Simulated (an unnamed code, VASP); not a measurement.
## ZrRu in two plane-wave programs

Wanted: the spread between two codes on one cell, functional and k mesh. The structure shown is the end of the VASP relaxation below.

Main program and level: unnamed code; plane waves, with VASP 6.6.1 beside it; single point at PBE with D3(BJ).

## (1) Set-up

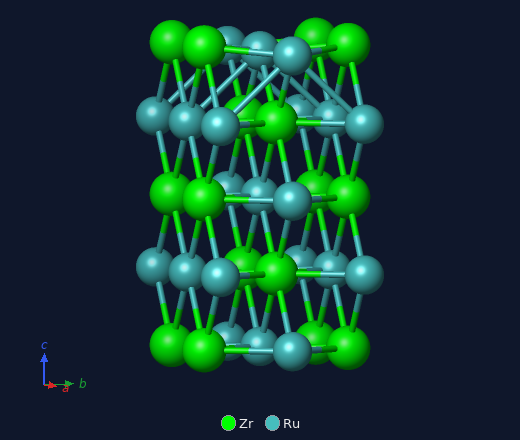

The cell as given, from the side, with the c axis up (zirconium green, ruthenium teal). 2×1×1 cells are drawn. Some periodic images of atoms are drawn too.

The cell holds 10 atoms: 5 Zr and 5 Ru. Its edges and angles: a = 3.250 Å, b = 4.596 Å, c = 24.192 Å, α = 90.0°, β = 90.0°, γ = 90.0°. It derives from ZrRu. The (1 1 0) slab of ZrRu, cut from the database cell (so at first; earlier steps may have moved the atoms). Vacuum lies along c.

As a file:

```xyz
10
Lattice="3.2500 0.0000 0.0000 0.0000 4.5962 0.0000 0.0000 0.0000 24.1924" Properties=species:S:1:pos:R:3
Zr    1.6250    0.0000    7.5000
Zr    1.6250    2.2981    9.7981
Zr    1.6250    0.0000   12.1017
Zr    1.6250    2.2981   14.4042
Zr    1.6250    0.0000   16.7257
Ru    0.0000    2.2981    7.5000
Ru    0.0000    0.0000    9.7981
Ru    0.0000    2.2981   12.0833
Ru    0.0000    0.0000   14.3947
Ru    0.0000    2.2981   16.5081
```

## (2) VASP: relaxation, PBE with D3(BJ)

This run makes the geometry at which the two programs are then compared.

Lines of VASP's logs that name or quote its potential files are left out.

Contents of INCAR:

```
SYSTEM = ZrRu
PREC = Normal
ENCUT = 300
EDIFF = 1E-05
NELM = 120
ISMEAR = 1
SIGMA = 0.1
LREAL = .FALSE.
ALGO = Fast
GGA = PE
IVDW = 12
NBANDS = 80
LORBIT = 11
LWAVE = .FALSE.
LCHARG = .FALSE.
KPAR = 2
IBRION = 2
NSW = 40
ISIF = 2
EDIFFG = -0.03
POTIM = 0.4
MAXMIX = 40
IDIPOL = 3
LDIPOL = .TRUE.
DIPOL = 0.5 0.5 0.5
```

Contents of POSCAR:

```
ZrRu
1.0
    3.2500000000      0.0000000000      0.0000000000
    0.0000000000      4.5961940777      0.0000000000
    0.0000000000      0.0000000000     24.1923881554
Zr Ru
5 5
Selective dynamics
Direct
    0.5000000000      0.0000000000      0.3100148700  F F F
    0.5000000000      0.5000000000      0.4050074300  F F F
    0.5000000000      0.0000000000      0.5000000000  T T T
    0.5000000000      0.5000000000      0.5949925700  T T T
    0.5000000000      0.0000000000      0.6899851300  T T T
    0.0000000000      0.5000000000      0.3100148700  F F F
    0.0000000000      0.0000000000      0.4050074300  F F F
    0.0000000000      0.5000000000      0.5000000000  T T T
    0.0000000000      0.0000000000      0.5949925700  T T T
    0.0000000000      0.5000000000      0.6899851300  T T T
```

Contents of KPOINTS:

```
Automatic mesh
0
Gamma
6 4 1
0 0 0
```

Potentials, in the order of the species: Zr_sv and Ru_pv (PBE family, release 64).

Started as:

```sh
$ mpirun -np 2 vasp_std
```

Numbers of over 12 decimals in the logs are rounded to 6 here.

Log:

```text
[banner, memory and clock lines left out]
running    2 mpi-ranks, on    1 nodes
 distrk:  each k-point on    1 cores,    2 groups
 distr:  one band on    1 cores,    1 groups

 POSCAR found type information on POSCAR ZrRu
 POSCAR found :  2 types and      10 ions
 LDA part: xc-table for (Slater+PW92), standard interpolation
 POSCAR, INCAR and KPOINTS ok, starting setup
 FFT: planning ... GRIDC
 FFT: planning ... GRID_SOFT
 FFT: planning ... GRID
 WAVECAR not read
 entering main loop
       N       E                     dE             d eps       ncg     rms          rms(c)
DAV:   1     0.101786866135E+04    0.10179E+04   -0.61295E+04  2352   0.105E+03
DAV:   2    -0.202559818407E+02   -0.10381E+04   -0.10025E+04  2112   0.382E+02
DAV:   3    -0.890210752089E+02   -0.68765E+02   -0.67263E+02  3040   0.719E+01
DAV:   4    -0.968946976179E+02   -0.78736E+01   -0.78381E+01  3168   0.200E+01
DAV:   5    -0.973662021323E+02   -0.47150E+00   -0.47128E+00  2736   0.450E+00    0.341E+01
RMM:   6    -0.945960366729E+02    0.27702E+01   -0.21514E+01  2208   0.114E+01    0.171E+01
RMM:   7    -0.112064390652E+03   -0.17468E+02   -0.38985E+01  2390   0.156E+01    0.347E+01
RMM:   8    -0.937473013498E+02    0.18317E+02   -0.21786E+01  2301   0.124E+01    0.118E+01
RMM:   9    -0.911572911332E+02    0.25900E+01   -0.60845E+00  2162   0.708E+00    0.460E+00
RMM:  10    -0.923721291718E+02   -0.12148E+01   -0.23023E+00  2608   0.245E+00    0.598E+00
RMM:  11    -0.911779344812E+02    0.11942E+01   -0.52946E-01  2494   0.146E+00    0.337E+00
RMM:  12    -0.910905772525E+02    0.87357E-01   -0.18753E-01  2365   0.113E+00    0.232E+00
RMM:  13    -0.910517428332E+02    0.38834E-01   -0.14370E-01  2341   0.111E+00    0.125E+00
RMM:  14    -0.910362005345E+02    0.15542E-01   -0.79477E-02  2523   0.644E-01    0.587E-01
RMM:  15    -0.910358255492E+02    0.37499E-03   -0.26036E-02  2696   0.373E-01    0.384E-01
RMM:  16    -0.910355806858E+02    0.24486E-03   -0.82399E-03  2536   0.261E-01    0.240E-01
WARNING in EDDRMM: call to ZHEGV failed, returncode =   8  4     62
RMM:  17    -0.910352176679E+02    0.36302E-03   -0.72718E-03  2797   0.168E-01    0.610E-02
RMM:  18    -0.910354088034E+02   -0.19114E-03   -0.24648E-03  2840   0.957E-02    0.577E-02
RMM:  19    -0.910354109024E+02   -0.20990E-05   -0.92970E-04  2534   0.684E-02    0.447E-02
RMM:  20    -0.910354198059E+02   -0.89035E-05   -0.43609E-04  2466   0.455E-02    0.294E-02
RMM:  21    -0.910354624112E+02   -0.42605E-04   -0.22890E-04  2226   0.309E-02    0.204E-02
RMM:  22    -0.910355508230E+02   -0.88412E-04   -0.12054E-04  2137   0.256E-02    0.767E-03
WARNING in EDDRMM: call to ZHEGV failed, returncode =   6  3     56
RMM:  23    -0.910356521153E+02   -0.10129E-03   -0.95170E-05  1836   0.199E-02    0.792E-03
RMM:  24    -0.910357366575E+02   -0.84542E-04   -0.41985E-05  1434   0.134E-02    0.574E-03
RMM:  25    -0.910358259331E+02   -0.89276E-04   -0.29245E-05  1442   0.112E-02    0.331E-03
RMM:  26    -0.910358746634E+02   -0.48730E-04   -0.16375E-05  1170   0.836E-03    0.168E-03
RMM:  27    -0.910359099784E+02   -0.35315E-04   -0.14068E-05  1043   0.720E-03    0.165E-03
RMM:  28    -0.910359157103E+02   -0.57319E-05   -0.69528E-06   811   0.584E-03
   1 F= -.95721170E+02 E0= -.95722168E+02  d E =-.957212E+02
[... from here on, the cycles between the ionic steps are left out ...]
   2 F= -.95803697E+02 E0= -.95804527E+02  d E =-.825263E-01
[...]
WARNING in EDDRMM: call to ZHEGV failed, returncode =   8  4     42
WARNING in EDDRMM: call to ZHEGV failed, returncode =   6  3     41
   4 F= -.95858421E+02 E0= -.95860573E+02  d E =-.122763E-01
   5 F= -.95862084E+02 E0= -.95864436E+02  d E =-.159393E-01
   6 F= -.95862134E+02 E0= -.95864507E+02  d E =-.159895E-01
   7 F= -.95862128E+02 E0= -.95864493E+02  d E =-.159830E-01
   8 F= -.95862578E+02 E0= -.95864995E+02  d E =-.449756E-03
[...]
WARNING in EDDRMM: call to ZHEGV failed, returncode =   6  3     51
   9 F= -.95862789E+02 E0= -.95865264E+02  d E =-.661061E-03
  10 F= -.95863252E+02 E0= -.95865732E+02  d E =-.462638E-03
  11 F= -.95864061E+02 E0= -.95866563E+02  d E =-.127213E-02
  12 F= -.95864128E+02 E0= -.95866643E+02  d E =-.133890E-02
  13 F= -.95864386E+02 E0= -.95866920E+02  d E =-.258441E-03
 trial-energy change:   -0.000258  1 .order   -0.000243   -0.000292   -0.000194
 step:   2.2376(harm=  2.2376)  dis= 0.00000  next Energy=   -95.864561 (dE=-0.433E-03)
 bond charge predicted
       N       E                     dE             d eps       ncg     rms          rms(c)
DAV:   1    -0.911549402386E+02    0.68957E-02   -0.96894E-01  2000   0.625E+00    0.151E-01
RMM:   2    -0.911590190237E+02   -0.40788E-02   -0.43087E-02  1861   0.945E-01    0.271E-02
RMM:   3    -0.911593432364E+02   -0.32421E-03   -0.39789E-03  2002   0.228E-01    0.127E-02
RMM:   4    -0.911594487813E+02   -0.10554E-03   -0.96106E-04  2510   0.756E-02    0.168E-02
RMM:   5    -0.911594631266E+02   -0.14345E-04   -0.15635E-04  2037   0.282E-02    0.165E-02
RMM:   6    -0.911594662466E+02   -0.31200E-05   -0.36168E-05  1452   0.140E-02
  14 F= -.95864616E+02 E0= -.95867185E+02  d E =-.487893E-03
 curvature:  -5.14 expect dE=-0.910E-04 dE for cont linesearch -0.525E-06
 trial: gam=-0.03420 g(F)=  0.177E-04 g(S)=  0.000E+00 ort = 0.135E-04 (trialstep = 0.105E+01)
 search vector abs. value=  0.189E-04
 reached required accuracy - stopping structural energy minimisation
```

OUTCAR, selected parts (step 2):

```text
ion  position               nearest neighbor table
   1  0.500  0.000  0.310-   7 2.81   7 2.81   6 2.81   6 2.81   6 2.81   6 2.81   2 3.25   2 3.25

  LATTYP: Found a simple orthorhombic cell.
 ALAT       =     3.2500000000
 B/A-ratio  =     1.4142135624
 C/A-ratio  =     7.4438117401

 Subroutine GETGRP returns: Found  8 space group operations
 (whereof  8 operations were pure point group operations)

The static configuration has the point symmetry D_2h.

 Found     12 irreducible k-points:

   k-points           NKPTS =     12   k-points in BZ     NKDIM =     12   number of bands    NBANDS=     80

   dimension x,y,z NGX =    14 NGY =   20 NGZ =  108
   dimension x,y,z NGXF=    28 NGYF=   40 NGZF=  216

   ENCUT  =  300.0 eV  22.05 Ry    4.70 a.u.   4.59  6.49 34.17*2*pi/ulx,y,z

   NELECT =     130.0000    total number of electrons

 k-points in reciprocal lattice and weights: Automatic mesh
   0.00000000  0.00000000  0.00000000       0.042
   0.16666667  0.00000000  0.00000000       0.083
   0.33333333  0.00000000  0.00000000       0.083
   0.50000000  0.00000000  0.00000000       0.042
   0.00000000  0.25000000  0.00000000       0.083
   0.16666667  0.25000000  0.00000000       0.167
   0.33333333  0.25000000  0.00000000       0.167
   0.50000000  0.25000000  0.00000000       0.083
   0.00000000  0.50000000  0.00000000       0.042
   0.16666667  0.50000000  0.00000000       0.083
   0.33333333  0.50000000  0.00000000       0.083
   0.50000000  0.50000000  0.00000000       0.042

 Edisp (eV)   -4.70255

 dipolmoment           0.000000      0.000000     -0.024536 electrons x Angstroem

 average (electrostatic) potential at core
       1 -80.7622       2 -80.3509       3 -80.4049       4 -80.1733       5 -80.8221
       6 -75.8077       7 -76.3348       8 -76.2843       9 -76.2966      10 -75.8447

 E-fermi :   3.1734

 k-point     1 :       0.0000    0.0000    0.0000
  band No.  band energies     occupation
    ...
     60       1.9669      2.00000
     61       2.2602      2.00000
     62       2.2872      2.00000
     63       2.5219      2.00000
     64       3.0712      2.05453
     65       3.2765     -0.05612
     66       4.1814     -0.00000
     67       4.2824     -0.00000
     68       4.5079     -0.00000
     69       4.6403     -0.00000
    ...

 k-point     2 :       0.1667    0.0000    0.0000
  band No.  band energies     occupation
    ...
     61       1.9839      2.00000
     62       2.3645      2.00000
     63       2.4396      2.00000
     64       3.0110      2.04398
     65       3.0310      2.06172
     66       3.7591     -0.00000
     67       4.2969     -0.00000
     68       4.3025     -0.00000
     69       4.4588     -0.00000
     70       4.6644     -0.00000
    ...

 k-point     3 :       0.3333    0.0000    0.0000
  band No.  band energies     occupation
    ...
     63       2.1897      2.00000
     64       2.6969      2.00000
     65       2.7797      2.00000
     66       2.9759      2.01731
     67       3.0221      2.05413
     68       3.6351     -0.00000
     69       4.0784     -0.00000
     70       4.0992     -0.00000
     71       4.4061     -0.00000
     72       4.5006     -0.00000
    ...

 Edisp (eV)   -4.70515

  Total      -8.03604    -8.70794    -3.16283     0.00000     0.00000     0.00000
  in kB     -35.62808   -38.60697   -14.02252     0.00000     0.00000     0.00000
  external pressure =      -29.42 kB  Pullay stress =        0.00 kB

  energy-cutoff  :      300.00
  volume of cell :      361.38
      direct lattice vectors                 reciprocal lattice vectors
     3.250000000  0.000000000  0.000000000     0.307692308  0.000000000  0.000000000
     0.000000000  4.596194078  0.000000000     0.000000000  0.217571317  0.000000000
     0.000000000  0.000000000 24.192388155     0.000000000  0.000000000  0.041335316

 POSITION                                       TOTAL-FORCE (eV/Angst)
 -----------------------------------------------------------------------------------
      1.62500      0.00000      7.50000         0.000000      0.000000     -0.460283
      1.62500      2.29810      9.79810         0.000000      0.000000     -0.731040
      1.62500      0.00000     12.10174         0.000000      0.000000     -0.007659
      1.62500      2.29810     14.40422         0.000000      0.000000      0.000272
      1.62500      0.00000     16.72574         0.000000      0.000000     -0.007754
      0.00000      2.29810      7.50000         0.000000      0.000000      1.347041
      0.00000      0.00000      9.79810         0.000000      0.000000     -0.161073
      0.00000      2.29810     12.08332         0.000000      0.000000      0.017809
      0.00000      0.00000     14.39468         0.000000      0.000000      0.004434
      0.00000      2.29810     16.50815         0.000000      0.000000     -0.001747
 -----------------------------------------------------------------------------------
    total drift:                                0.000000     -0.000000      0.003183

  FREE ENERGIE OF THE ION-ELECTRON SYSTEM (eV)
  ---------------------------------------------------
  free  energy   TOTEN  =       -95.8646159207 eV

  energy  without entropy=      -95.8723231726  energy(sigma->0) =      -95.86718500

 reached required accuracy - stopping structural energy minimisation

 vacuum level on the upper side and lower side of the slab         6.742         7.049

 total charge
# of ion       s       p       d       tot
------------------------------------------
    1        2.234   5.968   1.568   9.770
    2        2.237   6.010   1.596   9.843
    3        2.237   6.007   1.607   9.851
    4        2.243   6.012   1.648   9.903
    5        2.233   5.964   1.566   9.763
    6        0.367   6.127   6.111  12.605
    7        0.388   6.201   6.090  12.679
    8        0.387   6.199   6.101  12.687
    9        0.386   6.205   6.082  12.673
   10        0.385   6.150   6.143  12.678
--------------------------------------------------
tot         13.096  60.844  38.512 112.452

[... 3 further parts left out ...]
```

[end of part 1 of 2]

[Lines on the potential files, build, host, timing and source positions are cut from VASP's logs without a mark.]

[Logs are printed without paths, hosts, clocks, repeated set-up lines and the standing remarks that a program may print on its own settings, such as how far it seeks lower states.]

[Hosts, paths, dates, database ids (printed as entryN), source tags and the programs' standing remarks are cut or masked in the printed files.]
